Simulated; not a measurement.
# Counting the atoms in a cell of RbMnF₃

RbMnF₃, cubic, space group Pm3̄m (No. 221), a = 4.120 Å. Cell and atoms were relaxed with LDA.

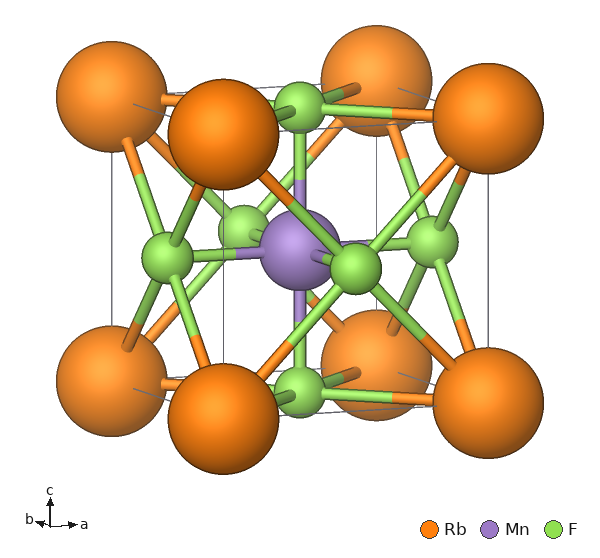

The picture shows more atoms than one cell owns: a corner is shared by eight cells, an edge by four and a face by two. That gives:

```
element        place  drawn  share of each  atoms
     Rb  at a corner      8            1/8      1
     Mn       inside      1              1      1
      F    on a face      6            1/2      3
```

So the cell holds 1 Rb, 1 Mn and 3 F, which is one formula unit of RbMnF₃.

Its volume is 69.94 Å³ and the atoms in it weigh 197.40 u, so the density is 197.40 × 1.6605 / 69.94 = 4.69 g/cm³.

Run time: 34 s on 8 threads of Arm Neoverse V2, shared host (cell relaxation, LDA, spin-polarised, RbMnF3, 10 atoms, k-mesh 6×6×6, cutoff 1306.1 eV).
